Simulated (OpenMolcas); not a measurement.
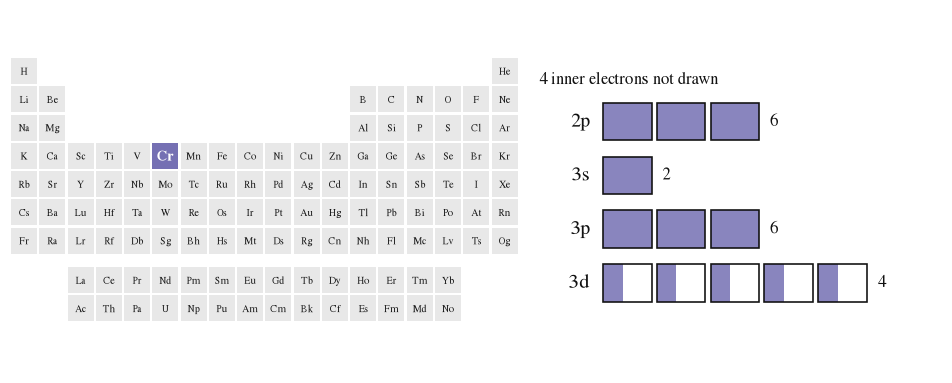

Left, the place of chromium in the periodic table; right, the outer shells of the leading configuration of the lowest level: a box for each of the 2l + 1 orbitals, shaded by the share of the shell that is filled, with the electron count at the right.

## Multiconfigurational calculation: Cr²⁺ (part 1 of 2)

System: Cr²⁺, among 5 point charges of −2 e at 1.75 Å, trigonal bipyramid (D3h), axial distortion 0.99, whose field is part of the energies.
Method: state-averaged CASSCF, active space 4 electrons in the shell 3d, basis ANO-RCC-VDZP, DKH2 scalar Hamiltonian, spin-orbit coupling by RASSI with atomic mean-field integrals (OpenMolcas).

### The input
```
&GATEWAY
Coord
1

Cr 0.0 0.0 0.0
Basis=ANO-RCC-VDZP
Group=NoSym
NoMove
AngMom=0.0 0.0 0.0
AMFI
XField
5 Angstrom 0
1.750000 0.000000 0.000000 -2.000000
-0.875000 1.515544 0.000000 -2.000000
-0.875000 -1.515544 0.000000 -2.000000
0.000000 0.000000 1.732500 -2.000000
0.000000 0.000000 -1.732500 -2.000000
&SEWARD
&RASSCF
FileOrb=start.orb
Symmetry=1
Spin=5
nActEl=4 0 0
Inactive=9
Ras2=5
CIRoot=5 5 1
SDav=5
CIMx=300
Iter=120 100
PrWF=0.3
OrbListing=Nothing
MaxOrb=0
SupSym
1
10 10 11 12 13 14 23 24 25 26 27
>>> COPY $Project.JobIph JOB001
&RASSCF
FileOrb=start.orb
Symmetry=1
Spin=3
nActEl=4 0 0
Inactive=9
Ras2=5
CIRoot=45 45 1
SDav=45
CIMx=300
Iter=120 100
PrWF=0.3
OrbListing=Nothing
MaxOrb=0
SupSym
1
10 10 11 12 13 14 23 24 25 26 27
>>> COPY $Project.JobIph JOB002
&RASSCF
FileOrb=start.orb
Symmetry=1
Spin=1
nActEl=4 0 0
Inactive=9
Ras2=5
CIRoot=50 50 1
SDav=50
CIMx=300
Iter=120 100
PrWF=0.3
OrbListing=Nothing
MaxOrb=0
SupSym
1
10 10 11 12 13 14 23 24 25 26 27
>>> COPY $Project.JobIph JOB003
&RASSI
NrOfJobIphs=3 5 45 50
1 2 3 4 5
1 2 3 4 5 6 7 8 9 10 11 12 13 14 15 16 17 18 19 20 21 22 23 24 25 26 27
28 29 30 31 32 33 34 35 36 37 38 39 40 41 42 43 44 45
1 2 3 4 5 6 7 8 9 10 11 12 13 14 15 16 17 18 19 20 21 22 23 24 25 26 27
28 29 30 31 32 33 34 35 36 37 38 39 40 41 42 43 44 45 46 47 48 49 50
IphNames
JOB001
JOB002
JOB003
EJob
SpinOrbit
DIPRint=1.0
SOCoupling=1000.0
Subsets=2
Property=9
'ANGMOM' 1 'ANGMOM' 2 'ANGMOM' 3 'MLTPL  1' 1 'MLTPL  1' 2 'MLTPL  1' 3
'AMFI' 1 'AMFI' 2 'AMFI' 3
SOProperty=3
'ANGMOM' 1 'ANGMOM' 2 'ANGMOM' 3
```

The file start.orb holds starting orbitals from an earlier step. A driver script formed the levels outside the program, from RASSI's spin-orbit matrix and the active-space energies, averaged over the components of each term or state.

### The program's output (extracts)
```
--- SEWARD ---
Basis set label: CR.ANO-RCC...5S4P2D1F.

      Electronic valence basis set:
      ------------------
      Associated Effective Charge  24.000000 au
      Associated Actual Charge     24.000000 au
      Nuclear Model: Point charge

      Shell  nPrim  nBasis  Cartesian Spherical Contaminant
         s      21       5        X
         p      15       4        X
         d      10       2                 X
         f       6       1                 X
                  Relativistic Douglas-Kroll-Hess integrals:
                    - DKH order of Hamiltonian: 2
                    - DKH order of Properties : 0
                  Atomic mean-field integrals
--- RASSCF ---
Wave function specifications:
      -----------------------------

      Number of closed shell electrons          18
      Number of electrons in active shells       4
      Max number of holes in RAS1 space          0
      Max nr of electrons in RAS3 space          0
      Number of inactive orbitals                9
      Number of active orbitals                  5
      Number of secondary orbitals              20
      Spin quantum number                      2.0
      State symmetry                             1
Orbital specifications:
      -----------------------

      Symmetry species                           1
                                                 a
      Frozen orbitals                            0
      Inactive orbitals                          9
      Active orbitals                            5
      RAS1 orbitals                              0
      RAS2 orbitals                              5
      RAS3 orbitals                              0
      Secondary orbitals                        20
      Deleted orbitals                           0
      Number of basis functions                 34
      Number of CSFs                             5
      Number of root(s) required                 5
      Iter CI   SX   CI       RASSCF       Energy    max ROT     max BLB   max BLB  Level Ln srch  Step   QN
          iter iter root      energy       change     param      element    value   shift minimum  type update
 Nr of preliminary CI iterations:   1
      Total energies have been shifted. Add                -1000.00 au
        1   1    7    0   -54.90836388    0.00E+00  -1.74E-01*   9  22 1 -1.86E-01*  0.00   0.00    SX    NO
        2   1    8    0   -54.94132995   -3.30E-02*  1.00E-01*   7  20 1  1.67E-01*  0.00   0.00    SX    NO
        3   1    7    0   -54.94703736   -5.71E-03* -7.59E-02    9  22 1 -1.29E-01*  0.00   0.00    SX    NO
        4   1    7    0   -54.95393137   -6.89E-03*  6.39E-02    7  20 1  1.08E-01*  0.00   0.00    SX    NO
        5   1    7    0   -54.95624711   -2.32E-03* -2.65E-02    9  22 1 -9.06E-02*  0.00   0.53    LS   YES
        6   1    6    0   -54.96494210   -8.69E-03* -4.40E-03    9  22 1 -7.63E-03*  0.00   1.13    QN   YES
        7   1    5    0   -54.96506825   -1.26E-04* -7.27E-05    7  20 1  8.44E-04*  0.00   0.97    QN   YES
        8   1    4    0   -54.96506863   -3.89E-07* -2.40E-05    6  16 1  1.05E-04*  0.00   1.12    QN   YES
        9   1    3    0   -54.96506864   -9.04E-09   3.82E-06   11  24 1  3.38E-06   0.00   1.05    QN   YES
      Convergence after  9 iterations
       10   1    3    0   -54.96506864   -4.25E-11   3.82E-06    9  22 1 -4.31E-07   0.00   1.05    QN   YES
      Natural orbitals and occupation numbers for root  1
      sym 1:   1.000000   1.000000   0.000000   1.000000   1.000000
      Natural orbitals and occupation numbers for root  2
      sym 1:   0.000000   1.000000   1.000000   1.000000   1.000000
      Natural orbitals and occupation numbers for root  3
      sym 1:   1.000000   0.000000   1.000000   1.000000   1.000000
::    RASSCF root number  1 Total energy:  -1055.01012242
::    RASSCF root number  2 Total energy:  -1054.95686615
::    RASSCF root number  3 Total energy:  -1054.95686613
::    RASSCF root number  4 Total energy:  -1054.95074426
::    RASSCF root number  5 Total energy:  -1054.95074425
--- RASSCF ---
Wave function specifications:
      -----------------------------

      Number of closed shell electrons          18
      Number of electrons in active shells       4
      Max number of holes in RAS1 space          0
      Max nr of electrons in RAS3 space          0
      Number of inactive orbitals                9
      Number of active orbitals                  5
      Number of secondary orbitals              20
      Spin quantum number                      1.0
      State symmetry                             1
Orbital specifications:
      -----------------------

      Symmetry species                           1
                                                 a
      Frozen orbitals                            0
      Inactive orbitals                          9
      Active orbitals                            5
      RAS1 orbitals                              0
      RAS2 orbitals                              5
      RAS3 orbitals                              0
      Secondary orbitals                        20
      Deleted orbitals                           0
      Number of basis functions                 34
      Number of CSFs                            45
      Number of root(s) required                45
      Iter CI   SX   CI       RASSCF       Energy    max ROT     max BLB   max BLB  Level Ln srch  Step   QN
          iter iter root      energy       change     param      element    value   shift minimum  type update
 Nr of preliminary CI iterations:   1
      Total energies have been shifted. Add                -1000.00 au
        1   1    4    0   -54.83204735    0.00E+00  -2.23E-02   10  23 1 -1.77E-02*  0.00   0.00    SX    NO
        2   1    7    0   -54.83283472   -7.87E-04*  1.41E-02    8  21 1 -2.76E-02*  0.00   0.00    SX    NO
        3   1    7    0   -54.83298774   -1.53E-04* -1.34E-02    9  22 1  2.01E-02*  0.00   0.00    SX    NO
        4   1    6    0   -54.83307904   -9.13E-05*  1.17E-02    9  22 1 -1.86E-02*  0.00   0.00    SX    NO
        5   1    6    0   -54.83316092   -8.19E-05*  5.37E-03    9  22 1  1.63E-02*  0.00   0.53    LS   YES
        6   1    5    0   -54.83343947   -2.79E-04* -1.26E-04    9  22 1  3.81E-04*  0.00   1.02    QN   YES
        7   1    3    0   -54.83343961   -1.48E-07*  1.93E-06    6  15 1  5.10E-06   0.00   1.01    QN   YES
        8   1    3    0   -54.83343962   -4.32E-11   2.49E-07    6  16 1 -1.31E-06   0.00   1.17    QN   YES
      Convergence after  8 iterations
        9   1    3    0   -54.83343962   -1.36E-12   2.49E-07    8  21 1 -6.65E-08   0.00   1.17    QN   YES
      Natural orbitals and occupation numbers for root  1
      sym 1:   0.645913   1.351714   0.004743   1.351716   0.645915
      Natural orbitals and occupation numbers for root  2
      sym 1:   0.645913   1.351716   0.004743   1.351714   0.645915
      Natural orbitals and occupation numbers for root  3
      sym 1:   0.028265   1.486218   0.526523   1.451508   0.507486
::    RASSCF root number  1 Total energy:  -1054.92783780
::    RASSCF root number  2 Total energy:  -1054.92783780
::    RASSCF root number  3 Total energy:  -1054.91838600
::    RASSCF root number  4 Total energy:  -1054.91838599
::    RASSCF root number  5 Total energy:  -1054.91830873
::    RASSCF root number  6 Total energy:  -1054.91830873
::    RASSCF root number  7 Total energy:  -1054.90789448
::    RASSCF root number  8 Total energy:  -1054.90789448
::    RASSCF root number  9 Total energy:  -1054.90650535
::    RASSCF root number 10 Total energy:  -1054.89478419
::    RASSCF root number 11 Total energy:  -1054.88775941
::    RASSCF root number 12 Total energy:  -1054.86979077
::    RASSCF root number 13 Total energy:  -1054.86979076
::    RASSCF root number 14 Total energy:  -1054.86469210
::    RASSCF root number 15 Total energy:  -1054.86469207
::    RASSCF root number 16 Total energy:  -1054.86466500
::    RASSCF root number 17 Total energy:  -1054.86466500
::    RASSCF root number 18 Total energy:  -1054.86130365
::    RASSCF root number 19 Total energy:  -1054.86130365
::    RASSCF root number 20 Total energy:  -1054.85886647
::    RASSCF root number 21 Total energy:  -1054.85886647
::    RASSCF root number 22 Total energy:  -1054.85663575
::    RASSCF root number 23 Total energy:  -1054.85663575
::    RASSCF root number 24 Total energy:  -1054.84266938
::    RASSCF root number 25 Total energy:  -1054.84266936
::    RASSCF root number 26 Total energy:  -1054.84064721
::    RASSCF root number 27 Total energy:  -1054.84064721
::    RASSCF root number 28 Total energy:  -1054.83065302
::    RASSCF root number 29 Total energy:  -1054.82408463
::    RASSCF root number 30 Total energy:  -1054.82408462
--- RASSCF ---
Wave function specifications:
      -----------------------------

      Number of closed shell electrons          18
      Number of electrons in active shells       4
      Max number of holes in RAS1 space          0
      Max nr of electrons in RAS3 space          0
      Number of inactive orbitals                9
      Number of active orbitals                  5
      Number of secondary orbitals              20
      Spin quantum number                      0.0
      State symmetry                             1
Orbital specifications:
      -----------------------

      Symmetry species                           1
                                                 a
      Frozen orbitals                            0
      Inactive orbitals                          9
      Active orbitals                            5
      RAS1 orbitals                              0
      RAS2 orbitals                              5
      RAS3 orbitals                              0
      Secondary orbitals                        20
      Deleted orbitals                           0
      Number of basis functions                 34
      Number of CSFs                            50
      Number of root(s) required                50
      Iter CI   SX   CI       RASSCF       Energy    max ROT     max BLB   max BLB  Level Ln srch  Step   QN
          iter iter root      energy       change     param      element    value   shift minimum  type update
 Nr of preliminary CI iterations:   1
      Total energies have been shifted. Add                -1000.00 au
        1   1    4    0   -54.76830998    0.00E+00   9.89E-03   12  25 1 -8.42E-03*  0.00   0.00    SX    NO
        2   1    6    0   -54.76849765   -1.88E-04*  6.98E-03    7  20 1 -1.35E-02*  0.00   0.00    SX    NO
        3   1    6    0   -54.76853106   -3.34E-05* -6.69E-03    9  22 1  9.98E-03*  0.00   0.00    SX    NO
        4   1    6    0   -54.76855270   -2.16E-05*  5.90E-03    9  22 1 -9.29E-03*  0.00   0.00    SX    NO
        5   1    6    0   -54.76857124   -1.85E-05* -2.75E-03    9  22 1  8.27E-03*  0.00   0.53    LS   YES
        6   1    4    0   -54.76864384   -7.26E-05*  3.74E-05    9  22 1  8.30E-05   0.00   1.01    QN   YES
        7   1    3    0   -54.76864385   -1.10E-08* -1.31E-06    6  16 1 -5.52E-06   0.00   1.02    QN   YES
        8   1    3    0   -54.76864385   -2.89E-11  -1.85E-07    6  16 1 -1.10E-06   0.00   1.18    QN   YES
      Convergence after  8 iterations
        9   1    3    0   -54.76864385    1.82E-12  -1.85E-07    8  21 1 -7.79E-09   0.00   1.18    QN   YES
      Natural orbitals and occupation numbers for root  1
      sym 1:   1.488781   1.488781   0.018366   0.502036   0.502036
      Natural orbitals and occupation numbers for root  2
      sym 1:   1.000000   1.000000   0.000000   0.999999   1.000001
      Natural orbitals and occupation numbers for root  3
      sym 1:   1.000000   1.000000   0.000000   0.999999   1.000001
::    RASSCF root number  1 Total energy:  -1054.88514303
::    RASSCF root number  2 Total energy:  -1054.88459395
::    RASSCF root number  3 Total energy:  -1054.88459395
::    RASSCF root number  4 Total energy:  -1054.88193065
::    RASSCF root number  5 Total energy:  -1054.88193065
::    RASSCF root number  6 Total energy:  -1054.87609964
::    RASSCF root number  7 Total energy:  -1054.87609964
::    RASSCF root number  8 Total energy:  -1054.86254543
::    RASSCF root number  9 Total energy:  -1054.86254540
::    RASSCF root number 10 Total energy:  -1054.85525775
::    RASSCF root number 11 Total energy:  -1054.85147405
::    RASSCF root number 12 Total energy:  -1054.85147405
::    RASSCF root number 13 Total energy:  -1054.85017658
::    RASSCF root number 14 Total energy:  -1054.85017655
::    RASSCF root number 15 Total energy:  -1054.82169540
::    RASSCF root number 16 Total energy:  -1054.82169540
::    RASSCF root number 17 Total energy:  -1054.81210286
::    RASSCF root number 18 Total energy:  -1054.81210286
::    RASSCF root number 19 Total energy:  -1054.81019226
::    RASSCF root number 20 Total energy:  -1054.81019226
::    RASSCF root number 21 Total energy:  -1054.80861568
::    RASSCF root number 22 Total energy:  -1054.80795812
::    RASSCF root number 23 Total energy:  -1054.80795809
::    RASSCF root number 24 Total energy:  -1054.80059424
::    RASSCF root number 25 Total energy:  -1054.80059424
::    RASSCF root number 26 Total energy:  -1054.78095718
::    RASSCF root number 27 Total energy:  -1054.78095718
::    RASSCF root number 28 Total energy:  -1054.76926250
::    RASSCF root number 29 Total energy:  -1054.76926250
::    RASSCF root number 30 Total energy:  -1054.76516095
```

(Continued in part 2.) Outcome of the run: converged.

Timing: the OpenMolcas run behind this took 22 s (wall time) on one thread (processor not recorded).
